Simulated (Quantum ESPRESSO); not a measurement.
# Magnetic state of MnCO3 from several starts

Does MnCO3 prefer parallel or opposed moments?

Program: Quantum ESPRESSO 7.5. Level of theory: PBEsol; plane waves with GBRV 1.5 PBEsol potentials, no spin-orbit coupling. Results are calculated unless marked as measured.

## 1. The structure

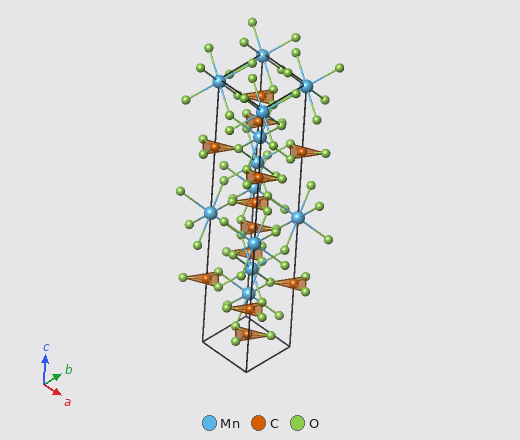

The cell as given, slightly off an axis (manganese blue, carbon orange, oxygen green). This picture shows the conventional cell, with its axes. Some periodic images of atoms are drawn too.

Coordinates:

```cif
data_structure
_symmetry_space_group_name_H-M 'P 1'
_symmetry_Int_Tables_number 1
_cell_length_a 5.8591
_cell_length_b 5.8591
_cell_length_c 5.8591
_cell_angle_alpha 48.124
_cell_angle_beta 48.124
_cell_angle_gamma 48.124
_cell_volume 102.19
loop_
_atom_site_label
_atom_site_type_symbol
_atom_site_fract_x
_atom_site_fract_y
_atom_site_fract_z
_atom_site_occupancy
Mn1 Mn 0.98988 0.98988 0.98988 1
Mn2 Mn 0.48988 0.48988 0.48988 1
C3 C 0.74032 0.74032 0.74032 1
C4 C 0.24032 0.24032 0.24032 1
O5 O 0.24104 0.51014 0.96950 1
O6 O 0.96950 0.24104 0.51014 1
O7 O 0.51014 0.96950 0.24104 1
O8 O 0.46950 0.01014 0.74104 1
O9 O 0.01014 0.74104 0.46950 1
O10 O 0.74104 0.46950 0.01014 1
```

The cell comes from Materials Project 2023-11-01, a database of computed structures, and need not be the stable phase.

## 2. Run 1 (ferro ++)

The signs are those of the starting moments on the seeded atoms, the atoms that are given a moment.

Contents of pw.in:

```
&CONTROL
  calculation = 'scf'
  prefix = 'pwscf'
  outdir = './tmp'
  pseudo_dir = './pseudo'
  disk_io = 'nowf'
/
&SYSTEM
  ibrav = 0
  celldm(1) = 8
  nat = 10
  ntyp = 3
  ecutwfc = 40
  ecutrho = 280
  nbnd = 55
  occupations = 'smearing'
  smearing = 'fd'
  degauss = 0.00367493
  nspin = 2
  starting_magnetization(1) = 0.3
  starting_magnetization(2) = 0
  starting_magnetization(3) = 0
/
&ELECTRONS
  conv_thr = 2d-08
  electron_maxstep = 150
  mixing_beta = 0.3
/
ATOMIC_SPECIES
Mn     54.9380 mn_pbesol_v1.5.uspp.F.UPF
C      12.0110 c_pbesol_v1.2.uspp.F.UPF
O      15.9990 o_pbesol_v1.2.uspp.F.UPF
CELL_PARAMETERS alat
   0.5642953246049    0.3257960575594    1.2210413062477
  -0.5642953246049    0.3257960575594    1.2210413062477
   0.0000000000000   -0.6515921151189    1.2210413062477
ATOMIC_POSITIONS crystal
Mn      0.9898762800    0.9898762800    0.9898762800
Mn      0.4898762800    0.4898762800    0.4898762800
C       0.7403212100    0.7403212100    0.7403212100
C       0.2403212100    0.2403212100    0.2403212100
O       0.2410439500    0.5101445800    0.9694996900
O       0.9694996900    0.2410439500    0.5101445800
O       0.5101445800    0.9694996900    0.2410439500
O       0.4694996900    0.0101445800    0.7410439500
O       0.0101445800    0.7410439500    0.4694996900
O       0.7410439500    0.4694996900    0.0101445800
K_POINTS automatic
6 6 6 0 0 0
```

Run with:

```sh
OMP_NUM_THREADS=1 mpirun -n 4 pw.x -nk 4 -in pw.in > pw.out
```

Output:

```text
Program PWSCF v.7.5 starts

     Message from routine setup:
     using ibrav=0 with symmetry is DISCOURAGED, use correct ibrav instead

     K-points division:     npool     =       4
     Subspace diagonalization in iterative solution of the eigenvalue problem:

     G-vector sticks info
     --------------------
     sticks:   dense  smooth     PW     G-vecs:    dense   smooth      PW
     Sum        2029    1159    361                54509    23535    4017

     Using Slab Decomposition

     bravais-lattice index     =            0
     lattice parameter (alat)  =       8.0000  a.u.
     unit-cell volume          =     689.6105 (a.u.)^3
     number of atoms/cell      =           10
     number of atomic types    =            3
     number of electrons       =        74.00
     number of Kohn-Sham states=           55
     kinetic-energy cutoff     =      40.0000  Ry
     charge density cutoff     =     280.0000  Ry
     scf convergence threshold =      2.0E-08
     mixing beta               =       0.3000
     number of iterations used =            8  plain     mixing
     Exchange-correlation= SLA  PW   PSX  PSC
                           (   1   4  10   8   0   0   0)

     celldm(1)=   8.000000  celldm(2)=   0.000000  celldm(3)=   0.000000
     celldm(4)=   0.000000  celldm(5)=   0.000000  celldm(6)=   0.000000

     crystal axes: (cart. coord. in units of alat)
               a(1) = (   0.564295   0.325796   1.221041 )
               a(2) = (  -0.564295   0.325796   1.221041 )
               a(3) = (   0.000000  -0.651592   1.221041 )

     reciprocal axes: (cart. coord. in units 2 pi/alat)
               b(1) = (  0.886061  0.511567  0.272991 )
               b(2) = ( -0.886061  0.511567  0.272991 )
               b(3) = (  0.000000 -1.023135  0.272991 )

     PseudoPot. # 1 for Mn read from file:
     mn_pbesol_v1.5.uspp.F.UPF
     Pseudo is Ultrasoft + core correction, Zval = 15.0
     Generated by new atomic code, or converted to UPF format
     Using radial grid of  859 points,  6 beta functions with:
                l(1) =   0
                l(2) =   0
                l(3) =   1
                l(4) =   1
                l(5) =   2
                l(6) =   2
     Q(r) pseudized with  8 coefficients,  rinner =    0.950   0.950   0.950
                                                       0.950   0.950

     PseudoPot. # 2 for C  read from file:
     c_pbesol_v1.2.uspp.F.UPF
     Pseudo is Ultrasoft + core correction, Zval =  4.0
     Generated by new atomic code, or converted to UPF format
     Using radial grid of  721 points,  4 beta functions with:
                l(1) =   0
                l(2) =   0
                l(3) =   1
                l(4) =   1
     Q(r) pseudized with  8 coefficients,  rinner =    1.100   1.100   1.100

     PseudoPot. # 3 for O  read from file:
     o_pbesol_v1.2.uspp.F.UPF
     Pseudo is Ultrasoft + core correction, Zval =  6.0
     Generated by new atomic code, or converted to UPF format
     Using radial grid of  737 points,  5 beta functions with:
                l(1) =   0
                l(2) =   0
                l(3) =   1
                l(4) =   1
                l(5) =   2
     Q(r) pseudized with  8 coefficients,  rinner =    0.900   0.900   0.900
                                                       0.900   0.900

     atomic species   valence    mass     pseudopotential
     Mn               15.00    54.93800     Mn( 1.00)
     C                 4.00    12.01100     C ( 1.00)
     O                 6.00    15.99900     O ( 1.00)

     Starting magnetic structure
     atomic species   magnetization
     Mn              0.300
     C               0.000
     O               0.000

      6 Sym. Ops. (no inversion) found ( 3 have fractional translation)

   Cartesian axes

     site n.     atom                  positions (alat units)
         1        Mn     tau(   1) = (  -0.0000000  -0.0000000   3.6260395  )
         2        Mn     tau(   2) = (   0.0000000  -0.0000000   1.7944775  )
         3        C      tau(   3) = (  -0.0000000  -0.0000000   2.7118883  )
         4        C      tau(   4) = (  -0.0000000  -0.0000000   0.8803264  )
         5        O      tau(   5) = (  -0.1518522  -0.3869841   2.1010314  )
         6        O      tau(   6) = (   0.4110642   0.0619842   2.1010314  )
         7        O      tau(   7) = (  -0.2592119   0.3249999   2.1010314  )
         8        O      tau(   8) = (   0.2592119  -0.3265922   1.4905107  )
         9        O      tau(   9) = (  -0.4124431  -0.0611880   1.4905107  )
        10        O      tau(  10) = (   0.1532312   0.3877802   1.4905107  )

     number of k points=    32  Fermi-Dirac smearing, width (Ry)=  0.0037
                       cart. coord. in units 2pi/alat
        k(    1) = (   0.0000000   0.0000000   0.0000000), wk =   0.0046296
        k(    2) = (   0.0000000  -0.1705225   0.0454985), wk =   0.0277778
        k(    3) = (   0.0000000  -0.3410450   0.0909970), wk =   0.0277778
        k(    4) = (   0.0000000   0.5115675  -0.1364955), wk =   0.0138889
        k(    5) = (  -0.1476768  -0.0852612   0.0909970), wk =   0.0277778
        [... 27 further k-points ...]

     Dense  grid:    54509 G-vectors     FFT dimensions: (  60,  60,  60)

     Smooth grid:    23535 G-vectors     FFT dimensions: (  48,  48,  48)

     Check: negative core charge=   -0.000031
     Generating pointlists ...
     new r_m :   0.2128 (alat units)  1.7028 (a.u.) for type    1
     new r_m :   0.1258 (alat units)  1.0068 (a.u.) for type    2
     new r_m :   0.1258 (alat units)  1.0068 (a.u.) for type    3

     Initial potential from superposition of free atoms

     starting charge      72.9998, renormalised to      74.0000
     Starting wfcs are   58 randomized atomic wfcs

     Self-consistent Calculation

     iteration #  1     ecut=    40.00 Ry     beta= 0.30
     Davidson diagonalization with overlap
     ethr =  1.00E-02,  avg # of iterations =  5.0

     total energy              =    -638.46908992 Ry
     estimated scf accuracy    <       1.16439142 Ry

     total magnetization       =    10.00 Bohr mag/cell
     absolute magnetization    =    10.00 Bohr mag/cell

     iteration #  2     ecut=    40.00 Ry     beta= 0.30
     Davidson diagonalization with overlap
     ethr =  1.57E-03,  avg # of iterations =  2.2

     total energy              =    -638.63773793 Ry
     estimated scf accuracy    <       0.09092601 Ry

     total magnetization       =    10.00 Bohr mag/cell
     absolute magnetization    =    10.00 Bohr mag/cell

     iteration #  3     ecut=    40.00 Ry     beta= 0.30
     Davidson diagonalization with overlap
     ethr =  1.23E-04,  avg # of iterations =  7.9

     total energy              =    -638.64911851 Ry
     estimated scf accuracy    <       0.03328143 Ry

     total magnetization       =    10.00 Bohr mag/cell
     absolute magnetization    =    10.00 Bohr mag/cell

     [... further iterations left out ...]

     iteration #  8     ecut=    40.00 Ry     beta= 0.30
     Davidson diagonalization with overlap
     ethr =  1.91E-08,  avg # of iterations =  1.5

     negative rho (up, down):  0.000E+00 5.438E-04

     total energy              =    -638.65157369 Ry
     estimated scf accuracy    <       0.00000145 Ry

     total magnetization       =    10.00 Bohr mag/cell
     absolute magnetization    =    10.00 Bohr mag/cell

     iteration #  9     ecut=    40.00 Ry     beta= 0.30
     Davidson diagonalization with overlap
     ethr =  1.96E-09,  avg # of iterations =  2.5

     negative rho (up, down):  0.000E+00 5.423E-04

     total energy              =    -638.65157443 Ry
     estimated scf accuracy    <       0.00000061 Ry

     total magnetization       =    10.00 Bohr mag/cell
     absolute magnetization    =    10.00 Bohr mag/cell

     iteration # 10     ecut=    40.00 Ry     beta= 0.30
     Davidson diagonalization with overlap
     ethr =  8.25E-10,  avg # of iterations =  2.0

     negative rho (up, down):  0.000E+00 5.417E-04

     total energy              =    -638.65157472 Ry
     estimated scf accuracy    <       0.00000003 Ry

     total magnetization       =    10.00 Bohr mag/cell
     absolute magnetization    =    10.00 Bohr mag/cell

     iteration # 11     ecut=    40.00 Ry     beta= 0.30
     Davidson diagonalization with overlap
     ethr =  4.52E-11,  avg # of iterations =  2.0

     negative rho (up, down):  0.000E+00 5.409E-04

     Magnetic moment per site  (integrated on atomic sphere of radius R)
     atom   1 (R=0.213)  charge= 12.4912  magn=  4.1883
     atom   2 (R=0.213)  charge= 12.4912  magn=  4.1883
     atom   3 (R=0.126)  charge=  1.3069  magn=  0.0224
     atom   4 (R=0.126)  charge=  1.3069  magn=  0.0224
     atom   5 (R=0.126)  charge=  3.3175  magn=  0.0463
     atom   6 (R=0.126)  charge=  3.3175  magn=  0.0463
     atom   7 (R=0.126)  charge=  3.3175  magn=  0.0463
     atom   8 (R=0.126)  charge=  3.3175  magn=  0.0463
     atom   9 (R=0.126)  charge=  3.3175  magn=  0.0463
     atom  10 (R=0.126)  charge=  3.3175  magn=  0.0463

     End of self-consistent calculation

     [... lines left out ...]
     the Fermi energy is     9.3273 ev

!    total energy              =    -638.65157485 Ry
     estimated scf accuracy    <          4.1E-09 Ry
     smearing contrib. (-TS)   =      -0.00000000 Ry
     internal energy E=F+TS    =    -638.65157485 Ry

     The total energy is F=E-TS. E is the sum of the following terms:
     one-electron contribution =    -326.17541656 Ry
     hartree contribution      =     198.31862403 Ry
     xc contribution           =    -103.59428956 Ry
     ewald contribution        =    -407.20049276 Ry

     total magnetization       =    10.00 Bohr mag/cell
     absolute magnetization    =    10.00 Bohr mag/cell

     convergence has been achieved in  11 iterations

=------------------------------------------------------------------------------=
   JOB DONE.
=------------------------------------------------------------------------------=
```

It took 79 s on 4 MPI ranks of Arm Neoverse V2, shared host; peak memory 0.75 GiB.

Spin moment in the atom's sphere by atom:

```tsv
atom	spin moment in the atom's sphere (μB)
Mn1	4.19
Mn2	4.19
C3	0.02
C4	0.02
O5	0.05
O6	0.05
O7	0.05
O8	0.05
O9	0.05
O10	0.05
```

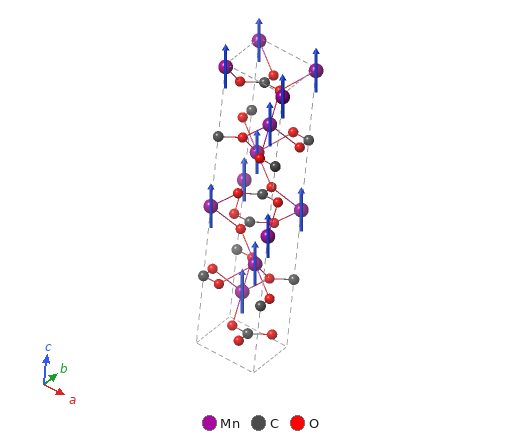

Spin moment in the atom's sphere as arrows, the longest 4.19 μB. Up and down stand for the sign. Arrows give size and sign along the axis of quantisation, drawn up and down the page. Bonds to atoms that aren't drawn are left out. Some periodic images of atoms are drawn too.

This step gave:

* smearing term TS: 5.52e-9 eV
* magnetization: 10 μB
* absolute magnetization: 10 μB
* final state: ferromagnetic

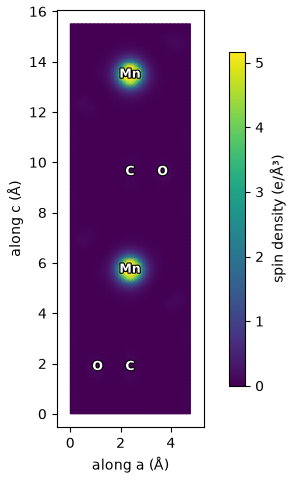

Spin density in the ac plane of the conventional cell at fractional y = 0.000, with atoms of Mn and C and O within 0.2 Å of it. The map starts off the cell's origin, so that atoms lie inside it.

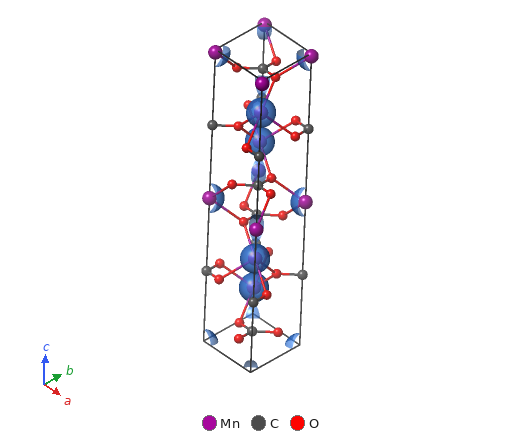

Surface of spin density = 0.57 e/Å³, which holds about 70 % of the integral of its size. Bonds to atoms that aren't drawn are left out.

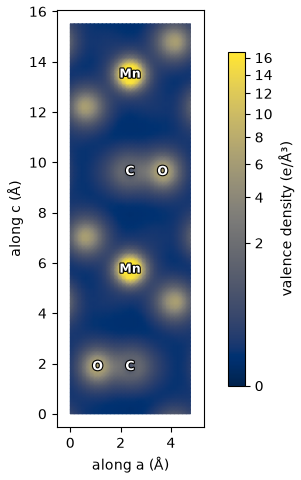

Valence density in the ac plane of the conventional cell at fractional y = 0.000, with atoms of Mn and C and O within 0.2 Å of it. It is the smooth field of the valence electrons, not physical close to the nuclei. The map starts off the cell's origin, so that atoms lie inside it. The colour scale is stretched toward low values.

(Continued in part 2 of 3.)

[Logs and program files are shortened in this print: banners, set-up blocks, solver, clock and traceback lines can be left out without a mark of their own.]

[Logs are printed without paths, hosts, clocks, repeated set-up lines and the standing remarks that a program may print on its own settings, such as how far it seeks lower states.]

[Hosts, paths, dates, database ids (printed as entryN), source tags and the programs' standing remarks are cut or masked in the printed files.]

[Where a cell is said to come from a database of computed structures, the database is the Materials Project.]
